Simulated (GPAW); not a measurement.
# Si K ELNES/XANES of SiO2 (I-42d) from DFT, part 2 of 4

Aim: the dependence of the Si K near-edge features of SiO2 (I-42d) on volume.

GPAW 26.7.0; X-ray absorption from dipole matrix elements to empty bands, plane-wave PAW LDA.

So far. Step 2 (Ground state of the crystal): The mesh shows a gap of 5.83 eV, so the hole is first treated in a charged cell, without the excited electron.

## (4) Spectrum with FCH, Si atom 1

The holes are 5.0 Å apart. In GPAW the data set carries the hole's charge, so charge=0 means a charged cell and charge=-1 a neutral one. The excited electron is left out and a uniform background balances the charge. After the field has converged, empty bands are computed with the density fixed and the dipole matrix elements are summed.

The absorber has 4 O at 1.62 Å (tetrahedral, site symmetry -4).

Contents of xas.py:

```python
import numpy as np
from ase import Atoms
from ase.parallel import parprint, paropen
from gpaw import GPAW, PW, FermiDirac, Mixer, MixerDif, setup_paths
from gpaw.test import gen
setup_paths.insert(0, '.')
gen('Si', name='fch1s', xcname='LDA', corehole=(1, 0, 1), write_xml=True)
from gpaw.mpi import world
world.barrier()

atoms = Atoms('Si4O8',
    cell=[[-2.37405, 2.37405, 3.744],
     [2.37405, -2.37405, 3.744],
     [4.7481, 4.7481, 0]],
    scaled_positions=[[0.5, 0, 0.25],
     [0, 0.5, 0.75],
     [0, 0, 0],
     [0.5, 0.5, 0.5],
     [0.56169, 0.68831, 0.31331],
     [0.06169, 0.18831, 0.81331],
     [0.68831, 0.06169, 0.06331],
     [0.18831, 0.56169, 0.56331],
     [0.18831, 0.06169, 0.18669],
     [0.68831, 0.56169, 0.68669],
     [0.56169, 0.18831, 0.43669],
     [0.06169, 0.68831, 0.93669]],
    pbc=True)
atoms.calc = calc = GPAW(legacy_gpaw=True, mode=PW(500, force_complex_dtype=True), xc='LDA', setups={0: 'fch1s'},
    kpts={'size': (4, 4, 3), 'gamma': True}, occupations=FermiDirac(0.02),
    charge=0, mixer=Mixer(0.1, 5, 50), maxiter=150,
    convergence={'density': 0.0001, 'eigenstates': 1e-6}, txt='scf.txt')
energy = atoms.get_potential_energy() + calc.get_reference_energy()
ef = calc.get_fermi_level()
out = dict(energy=energy, fermi=ef, forces=atoms.get_forces().tolist())
parprint(f'all-electron energy {energy:.4f} eV, Fermi level {ef:.4f} eV')
ev = np.array([[calc.get_eigenvalues(k, s) for k in range(len(calc.get_ibz_k_points()))] for s in range(calc.get_number_of_spins())])
out['homo'], out['lumo'], out['counts'] = ev[ev < ef].max(), ev[ev > ef].min(), sorted(set((ev < ef).sum((0, 2)).tolist()))
out['filled'] = (ev[:, 0] < ef).sum(1).tolist()

from ase.units import Ha
from gpaw.xas import dipole_matrix_elements
nb = int(calc.get_number_of_electrons() / 2) + 103
top, nb = nb, nb + 8 + nb // 12
nscf = calc.fixed_density(kpts={'size': (5, 5, 4), 'gamma': True}, nbands=nb,
    convergence={'bands': top, 'eigenstates': 5e-3}, maxiter=60, txt='nscf.txt')
cell = atoms.cell.array
ops = [cell.T @ U.T @ np.linalg.inv(cell.T) for U in nscf.wfs.kd.symmetry.op_scc]
filled = [32]  # bands filled in the ground state, by spin
E = np.arange(-6, 34, 0.1)
fwhm = np.interp(E, [4, 25], [0.9, 3.5])
Y, X, zero, highest = 0, 0, 1e9, 1e9
for spin in range(nscf.get_number_of_spins()):
    wfs = nscf.wfs
    mine = wfs.bd.get_slice()  # this rank's bands
    A = dipole_matrix_elements(wfs.setups[0])
    eps = np.zeros((wfs.kd.nibzkpts, nb))
    d = np.zeros((3, A.shape[1], wfs.kd.nibzkpts, nb), complex)
    for kpt in wfs.kpt_u:
        if kpt.s == spin and 0 in kpt.P_ani:
            eps[kpt.k, mine] = kpt.eps_n * Ha
            d[:, :, kpt.k, mine] = (kpt.weight * wfs.nspins / 2) ** 0.5 * np.inner(A, kpt.P_ani[0])
    world.sum(eps)
    world.sum(d)
    T = np.einsum('amkn,bmkn->abkn', d, d.conj()).real
    T = sum(np.einsum('ai,ijkn,bj->abkn', R, T, R) for R in ops) / len(ops)
    empty = np.ones_like(eps, bool) & (np.arange(nb) >= filled[spin])
    zero, highest = min(zero, eps[empty].min()), min(highest, eps[:, top - 1].min())
    lines = [(eps, T, empty)] if spin == 0 else lines + [(eps, T, empty)]
for eps, T, empty in lines:
    f = np.einsum('aakn->akn', T).reshape(3, -1)
    x = eps.ravel() - zero
    w = np.interp(x, E, fwhm) / 2.35482
    g = np.exp(-0.5 * ((E[:, None] - x) / w) ** 2) / (w * (2 * np.pi) ** 0.5)
    Y = Y + (f * empty.ravel()) @ g.T
    X = X + (f * ~empty.ravel()) @ g.T
out.update(E=E.round(2).tolist(), xas=Y.tolist(), xes=X.tolist(), zero=zero, valid=highest - zero, nk=len(eps), nb=nb)
for i in range(0, len(E), 10):
    parprint(f'{E[i]:7.2f}', *(f'{v:10.3e}' for v in Y[:, i]))
import json
with paropen('out.json', 'w') as f:
    json.dump(out, f)
```

Command:

```sh
$ OMP_NUM_THREADS=1 mpirun -n 4 gpaw python xas.py
```

Numbers of over 12 decimals in the logs are rounded to 6 here.

Log:

```text
Input parameters:
  convergence: {density: 0.0001,
                eigenstates: 1e-06}
  kpts: {gamma: True,
         size: (4, 4, 3)}
  maxiter: 150
  mixer: {backend: pulay,
          beta: 0.1,
          method: separate,
          nmaxold: 5,
          weight: 50}
  mode: {ecut: 500.0,
         force_complex_dtype: True,
         name: pw}
  occupations: {fixmagmom: False,
                name: fermi-dirac,
                width: 0.02}
  setups: {0: fch1s}

Initialize ...

[... PAW data sets ...]

Reference energy: -45804.525802  # eV

Spin-paired calculation

[... convergence settings ...]
Symmetries present (total): 1
  [... symmetry matrices ...]

48 k-points: 4 x 4 x 3 Monkhorst-Pack grid + [1/8,1/8,0.000000]
26 k-points in the irreducible part of the Brillouin zone
       k-points in crystal coordinates                weights
   0:     0.00000000    0.00000000    0.00000000          1/48
   1:     0.00000000    0.00000000    0.33333333          2/48
   2:     0.00000000    0.25000000   -0.33333333          2/48
   3:     0.00000000    0.25000000    0.00000000          2/48
   4:     0.00000000    0.25000000    0.33333333          2/48
   5:     0.00000000    0.50000000    0.00000000          1/48
   6:     0.00000000    0.50000000    0.33333333          2/48
   7:     0.25000000   -0.25000000   -0.33333333          2/48
   8:     0.25000000   -0.25000000    0.00000000          2/48
   9:     0.25000000   -0.25000000    0.33333333          2/48
          ...
  25:     0.50000000    0.50000000    0.33333333          2/48

Wave functions: Plane wave expansion
  Cutoff energy: 500.000 eV
  Number of coefficients (min, max): 4270, 4314
  Pulay-stress correction: 0.000000 eV/Ang^3 (de/decut=0.000000)
  Using FFTW library
  Wavefunction extrapolation:
    Improved wavefunction reuse through dual PAW basis

Occupation numbers: Fermi-Dirac:
  width: 0.0200  # eV

Eigensolver
   Davidson(niter=2)

Densities:
  Coarse grid: 27*27*35 grid
  Fine grid: 54*54*70 grid
  Total Charge: 1.000000

Density mixing:
  Method: separate
  Backend: pulay
  Linear mixing parameter: 0.1
  old densities: 5
  Width of damping distribution: 1.1
  Damping of long wavelength oscillations: 50

[... Hamiltonian set-up ...]
Number of atoms: 12
Number of atomic orbitals: 48
Number of bands in calculation: 43
Number of valence electrons: 64
Bands to converge: occupied

... initialized

Initializing position-dependent things.

Density initialized from atomic densities
Creating initial wave functions:
  43 bands from LCAO basis set

                    O
               O
                 Si
        O      O    O     O
            Si         Si
                       O
            O

          Si

Atomic positions and initial magnetic moments

Positions:
   0 Si     0.000000    2.374050    1.872000    ( 0.0000,  0.0000,  0.0000)
   1 Si     4.748100    2.374050    1.872000    ( 0.0000,  0.0000,  0.0000)
   2 Si     0.000000    0.000000    0.000000    ( 0.0000,  0.0000,  0.0000)
   3 Si     2.374050    2.374050    3.744000    ( 0.0000,  0.0000,  0.0000)
   4 O      1.788229    1.187025    4.680000    ( 0.0000,  0.0000,  0.0000)
   5 O      4.162279    3.561075    0.936000    ( 0.0000,  0.0000,  0.0000)
   6 O     -1.187025    1.788229    2.808000    ( 0.0000,  0.0000,  0.0000)
   7 O      3.561075    1.788229    2.808000    ( 0.0000,  0.0000,  0.0000)
   8 O      0.585821    1.187025    0.936000    ( 0.0000,  0.0000,  0.0000)
   9 O      2.959871    3.561075    4.680000    ( 0.0000,  0.0000,  0.0000)
  10 O      1.187025    2.959871    2.808000    ( 0.0000,  0.0000,  0.0000)
  11 O      5.935125    2.959871    2.808000    ( 0.0000,  0.0000,  0.0000)

Unit cell:
           periodic     x           y           z      points  spacing
  1. axis:    yes   -2.374050    2.374050    3.744000    27     0.1852
  2. axis:    yes    2.374050   -2.374050    3.744000    27     0.1852
  3. axis:    yes    4.748100    4.748100    0.000000    35     0.1919

  Lengths:   5.028893   5.028893   6.714827
  Angles:   90.000000  90.000000  83.768024

Effective grid spacing dv^(1/3) = 0.1877

iter:   1  -120.574716
iter:   2  -116.237716   -1.20  -0.75
iter:   3  -111.245685   -0.84  -0.85
iter:   4  -111.219535   -2.02  -1.24
iter:   5  -111.254402   -2.13  -1.43
iter:   6  -111.218746   -2.73  -2.09
iter:   7  -111.193446   -3.33  -2.10
iter:   8  -111.193591c  -3.73  -2.57
iter:   9  -111.192234c  -3.94  -2.76
iter:  10  -111.191791c  -5.01  -2.98
iter:  11  -111.191788c  -5.56  -3.49
iter:  12  -111.191758c  -6.12c -3.52
iter:  13  -111.191753c  -6.52c -3.72
iter:  14  -111.191753c  -7.18c -4.03c

Converged after 14 iterations.

Dipole moment: (-0.565785, -0.252536, -16.054566) |e|*Ang

Energy contributions relative to reference atoms: (reference = -45804.525802)

Kinetic:        +52.191170
Potential:      -59.555952
External:        +0.000000
XC:            -103.438796
Entropy (-ST):   -0.000000
Local:           -0.388175
SIC:             +0.000000
--------------------------
Free energy:   -111.191753
Extrapolated:  -111.191753

Showing only first 2 kpts
 Kpt  Band  Eigenvalues  Occupancy
  0    30      0.03459    2.00000
  0    31      0.18735    2.00000
  0    32      5.11092    0.00000
  0    33      7.08856    0.00000

  1    30      0.05673    2.00000
  1    31      0.15552    2.00000
  1    32      5.52712    0.00000
[...]
Fermi level: 0.72863

Gap: 4.924 eV
Transition (v -> c):
  (s=0, k=0, n=31, [0.00, 0.00, 0.00]) -> (s=0, k=0, n=32, [0.00, 0.00, 0.00])
No difference between direct/indirect transitions

Forces in eV/Ang:
  0 Si    0.00034    0.00002   -0.21756
  1 Si   -0.00020   -0.00009    0.16529
  2 Si   -2.82013   -0.87087    0.00392
  3 Si    2.82019    0.87091    0.00414
  4 O     0.25467   -2.82501    2.20353
  5 O     0.38509    0.55924   -0.39505
  6 O     2.96917    0.58094   -2.10739
  7 O    -0.75857   -0.04671    0.32057
  8 O    -0.23055    2.82214    2.21611
  9 O    -0.40786   -0.55492   -0.40697
 10 O    -2.98750   -0.61849   -2.12485
 11 O     0.77866    0.08376    0.33695
Scalar-relativistic atomic LDA calculation for Si (Silicon, Z=14)
Core hole in 1s state (1s occupation: 1.0)
450 radial gridpoints.
|------------------------------------------------|
|------------------------------------------------|
[... the atom generator's iteration count ...]

Energy contributions:
-------------------------
Kinetic:     +220.780583
XC:           -16.024777
Potential:   -425.439960
-------------------------
Total:       -220.684154

state      eigenvalue         ekin         rmax
-----------------------------------------------
1s^1.0 :   -70.908741    95.421565        0.072
2s^2.0 :    -6.456485    14.802915        0.434
2p^6.0 :    -4.992185    14.606350        0.356
3s^2.0 :    -0.832237     2.282916        1.576
3p^2.0 :    -0.531202     1.774628        1.742
-----------------------------------------------
(units: Bohr and Hartree)

Generating PAW setup
Kinetic energy of the core from tauc = 213.098295270902
Cutoffs:
rc(s)=2.000
rc(p)=2.000
rc(d)=2.000
rc(vbar)=1.800
rc(comp)=2.000
rc(nct)=2.000

Kinetic energy of the core states: 212.665494
Charge: 1.0
Core electrons: 9.0
Valence electrons: 4.0
Pseudo-core charge: 0.076274
Shape function alpha=2.500
Pseudo-electron charge 4.459138
state    eigenvalue         norm
--------------------------------
3s(2) :    -0.832237     1.189334
*s    :     0.167763
3p(2) :    -0.531202     1.002098
*p    :     0.468798
*d    :     0.000000
--------------------------------

Diagonalizing with gridspacing h=0.050

state   all-electron     PAW
-------------------------------
3s:      -0.832237    -0.832487
3p:      -0.531202    -0.531501
*d:                   -0.147046
*f:                   -0.019078
-------------------------------
all-electron energy -45915.7176 eV, Fermi level 0.7286 eV
[...]
31.00  2.347e-06  2.363e-06  3.131e-06
  32.00  2.379e-06  2.410e-06  2.984e-06
  33.00  2.426e-06  2.499e-06  2.642e-06
```

Wall time 2.2 min (4 MPI ranks of Arm Neoverse V2, shared host); peak memory 0.5 GiB; 8.6 min of CPU time.

The Si K spectrum, Si atom 1, full core hole (charged cell) (energy from the lowest empty level; intensity scaled to a mean of 1 over the first 20 eV; polarised curves are means over the symmetry-equivalent atoms):

```
E (eV)  isotropic  ε ⊥ c  ε ∥ c
  -2.0       0.00   0.00   0.00
  -0.5       0.00   0.00   0.00
   1.0       0.16   0.21   0.06
   2.5       6.34   6.48   6.06
   4.0       0.37   0.39   0.33
   5.5       0.69   0.62   0.84
   7.0       0.69   0.65   0.76
   8.5       0.77   0.64   1.02
  10.0       0.63   0.59   0.72
  11.5       0.49   0.49   0.50
  13.0       0.58   0.60   0.53
  14.5       0.76   0.83   0.63
  16.0       0.86   0.91   0.77
  17.5       0.97   1.02   0.86
  19.0       1.07   1.08   1.04
  20.5       0.98   0.93   1.07
  22.0       0.82   0.78   0.90
  23.5       0.58   0.57   0.61
  25.0       0.40   0.40   0.39
  26.5       0.33   0.35   0.29
  28.0       0.33   0.34   0.29
  29.5       0.33   0.32   0.36
  31.0       0.33   0.30   0.40
```

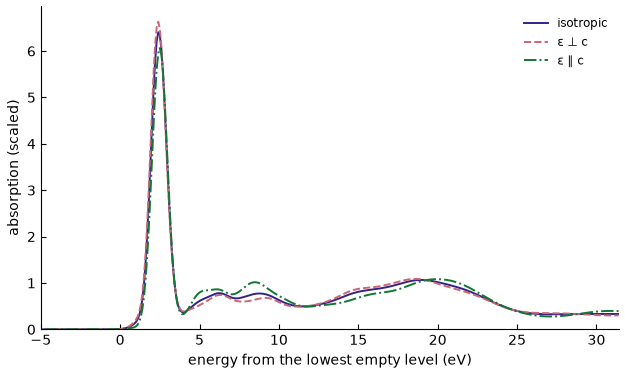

The Si K edge, Si atom 1, full core hole (charged cell): main maxima at 2.4, 6.2 and 18.9 eV.

Main maxima below 24 eV (height): 2.4 eV (6.41), 6.2 eV (0.78) and 18.9 eV (1.07). A K edge sees empty p states on the absorber.

The hole costs E(hole) − E(ground) = 1843.54 eV, and the lowest empty level of the hole cell on the spectrum's mesh lies at 5.11 eV, which puts the zero at 1848.65 eV. One term is added: -14.86 eV, since the hole is spin-paired here and a spin-polarised one costs that much less in the free atom (computed apart). The photon energy is then 1833.79 eV. The tabulated edge of the element is 1839 eV. The functional and the charged cell's background leave an error in such absolute values: in the free atom LDA prices this hole 7.8 eV below PBE (computed apart), and PBE is itself good to a few eV.

## (5) Reference energy of the supercell

The cell changes for the next run, so it gets a reference energy of its own.

The cell differs from the one that the last finished run ended in (a 5.029 → 4.926 Å, b 5.029 → 4.926 Å, c 6.715 → 6.578 Å).

Contents of scf.py:

```python
import numpy as np
from ase import Atoms
from ase.parallel import parprint, paropen
from gpaw import GPAW, PW, FermiDirac, Mixer, MixerDif, setup_paths
from gpaw.test import gen
setup_paths.insert(0, '.')
gen('Si', name='nch1s', xcname='LDA', corehole=(1, 0, 0), write_xml=True)
from gpaw.mpi import world
world.barrier()

atoms = Atoms('Si4O8',
    cell=[[-2.3255864, 2.3255864, 3.66757039],
     [2.3255864, -2.3255864, 3.66757039],
     [4.6511728, 4.6511728, 0]],
    scaled_positions=[[0.5, 0, 0.25],
     [0, 0.5, 0.75],
     [0, 0, 0],
     [0.5, 0.5, 0.5],
     [0.56169, 0.68831, 0.31331],
     [0.06169, 0.18831, 0.81331],
     [0.68831, 0.06169, 0.06331],
     [0.18831, 0.56169, 0.56331],
     [0.18831, 0.06169, 0.18669],
     [0.68831, 0.56169, 0.68669],
     [0.56169, 0.18831, 0.43669],
     [0.06169, 0.68831, 0.93669]],
    pbc=True)
atoms.calc = calc = GPAW(legacy_gpaw=True, mode=PW(500, force_complex_dtype=True), xc='LDA', setups={0: 'nch1s'},
    kpts={'size': (4, 4, 3), 'gamma': True}, occupations=FermiDirac(0.02),
    charge=0, mixer=Mixer(0.1, 5, 50), maxiter=150,
    convergence={'density': 0.0001, 'eigenstates': 1e-6}, txt='scf.txt')
energy = atoms.get_potential_energy() + calc.get_reference_energy()
ef = calc.get_fermi_level()
out = dict(energy=energy, fermi=ef, forces=atoms.get_forces().tolist())
parprint(f'all-electron energy {energy:.4f} eV, Fermi level {ef:.4f} eV')
ev = np.array([[calc.get_eigenvalues(k, s) for k in range(len(calc.get_ibz_k_points()))] for s in range(calc.get_number_of_spins())])
out['homo'], out['lumo'], out['counts'] = ev[ev < ef].max(), ev[ev > ef].min(), sorted(set((ev < ef).sum((0, 2)).tolist()))
out['filled'] = (ev[:, 0] < ef).sum(1).tolist()
import json
with paropen('out.json', 'w') as f:
    json.dump(out, f)
```

Command:

```sh
$ OMP_NUM_THREADS=1 mpirun -n 4 gpaw python scf.py
```

Log:

```text
Input parameters:
  convergence: {density: 0.0001,
                eigenstates: 1e-06}
  kpts: {gamma: True,
         size: (4, 4, 3)}
  maxiter: 150
  mixer: {backend: pulay,
          beta: 0.1,
          method: separate,
          nmaxold: 5,
          weight: 50}
  mode: {ecut: 500.0,
         force_complex_dtype: True,
         name: pw}
  occupations: {fixmagmom: False,
                name: fermi-dirac,
[...]
--------------------------------
3s(2) :    -0.399754     1.114161
*s    :     0.600246
3p(2) :    -0.152955     1.005401
*p    :     0.847045
*d    :     0.000000
--------------------------------

Diagonalizing with gridspacing h=0.050

state   all-electron     PAW
-------------------------------
3s:      -0.399754    -0.399911
3p:      -0.152955    -0.153089
*d:                    0.032715
*f:                    0.069217
-------------------------------
all-electron energy -47758.8688 eV, Fermi level 1.4590 eV
[key lines of the parts left out:]
Converged after 12 iterations.
Dipole moment: (-0.000000, -0.000000, -15.755599) |e|*Ang
Free energy:   -100.751488
Fermi level: 1.45896
```

The job ended after 22 s (4 MPI ranks; peak memory 0.25 GiB; 88 s of CPU time).

Reference energy: -47758.869 eV with the cores included.

## (6) Spectrum with FCH, Si atom 1

Shorter bonds are expected to push antibonding states and scattering resonances up, and longer ones down; the cell is scaled to test that.

Changed against the first core-hole run: volume scale from 1 to 0.94.

Changes to xas.py since step 4:

```diff
@@ -11,5 +11,5 @@
 atoms = Atoms('Si4O8',
-    cell=[[-2.37405, 2.37405, 3.744],
-     [2.37405, -2.37405, 3.744],
-     [4.7481, 4.7481, 0]],
+    cell=[[-2.3255864, 2.3255864, 3.66757039],
+     [2.3255864, -2.3255864, 3.66757039],
+     [4.6511728, 4.6511728, 0]],
     scaled_positions=[[0.5, 0, 0.25],
@@ -41,3 +41,3 @@
 from gpaw.xas import dipole_matrix_elements
-nb = int(calc.get_number_of_electrons() / 2) + 103
+nb = int(calc.get_number_of_electrons() / 2) + 97
 top, nb = nb, nb + 8 + nb // 12
```

Command:

```sh
$ OMP_NUM_THREADS=1 mpirun -n 4 gpaw python xas.py
```

Log:

```text
Input parameters:
  convergence: {density: 0.0001,
                eigenstates: 1e-06}
  kpts: {gamma: True,
         size: (4, 4, 3)}
  maxiter: 150
  mixer: {backend: pulay,
          beta: 0.1,
          method: separate,
          nmaxold: 5,
          weight: 50}
  mode: {ecut: 500.0,
         force_complex_dtype: True,
         name: pw}
  occupations: {fixmagmom: False,
                name: fermi-dirac,
[...]
*p    :     0.468798
*d    :     0.000000
--------------------------------

Diagonalizing with gridspacing h=0.050

state   all-electron     PAW
-------------------------------
3s:      -0.832237    -0.832487
3p:      -0.531202    -0.531501
*d:                   -0.147046
*f:                   -0.019078
-------------------------------
all-electron energy -45916.1516 eV, Fermi level 1.4178 eV
[...]
32.00  2.403e-06  2.417e-06  3.103e-06
  33.00  2.438e-06  2.462e-06  2.926e-06
[key lines of the parts left out:]
Converged after 14 iterations.
Dipole moment: (-0.560352, -0.258619, -15.965374) |e|*Ang
Free energy:   -111.625813
Fermi level: 1.41777
```

Elapsed: 2 min, on 4 MPI ranks; peak memory 0.47 GiB; 8 min of CPU time.

```
E (eV)  first run  this run
  -2.0       0.00      0.00
  -1.0       0.00      0.00
   0.0       0.01      0.00
   1.0       0.16      0.22
   2.0       4.35      4.97
   3.0       3.33      2.34
   4.0       0.37      0.50
   5.0       0.61      0.73
   6.0       0.77      0.84
   7.0       0.69      0.68
   8.0       0.72      0.77
   9.0       0.77      0.82
  10.0       0.63      0.66
  11.0       0.51      0.51
  12.0       0.51      0.49
  13.0       0.58      0.54
  14.0       0.70      0.66
  15.0       0.81      0.78
  16.0       0.86      0.84
  17.0       0.92      0.89
  18.0       1.02      1.00
  19.0       1.07      1.11
  20.0       1.02      1.12
  21.0       0.93      1.07
  22.0       0.82      0.99
  23.0       0.67      0.86
  24.0       0.51      0.69
  25.0       0.40      0.53
  26.0       0.34      0.42
  27.0       0.33      0.36
  28.0       0.33      0.34
  29.0       0.33      0.34
  30.0       0.33      0.34
```

Against the first run the r.m.s. difference is 16 %. The highest intensity below 16 eV goes from 2.4 eV (6.41) to 2.3 eV (6.12).

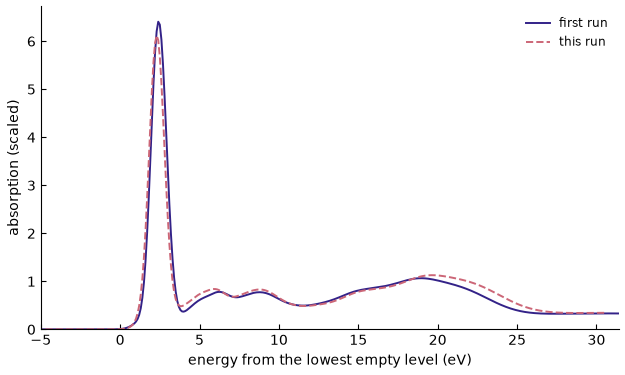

The effect of the change (volume scale from 1 to 0.94).

The photon energy of the zero moves by +0.21 eV.

(Part 2 of 4 ends here.)

[Banner, clock and machine lines of the logs are left out without a mark of their own.]

[Logs are printed without paths, hosts, clocks, repeated set-up lines and the standing remarks that a program may print on its own settings, such as how far it seeks lower states.]

[Hosts, paths, dates, database ids (printed as entryN), source tags and the programs' standing remarks are cut or masked in the printed files.]

[Lists of maxima count a maximum above −3 eV only where it reaches 4 % of the highest in the window and stands out from its surroundings by 2 % of it (1.5 % where it reaches 55 %); shoulders and weaker maxima are passed over, and of the rest the first, up to two pre-edge ones and the few strongest are named.]
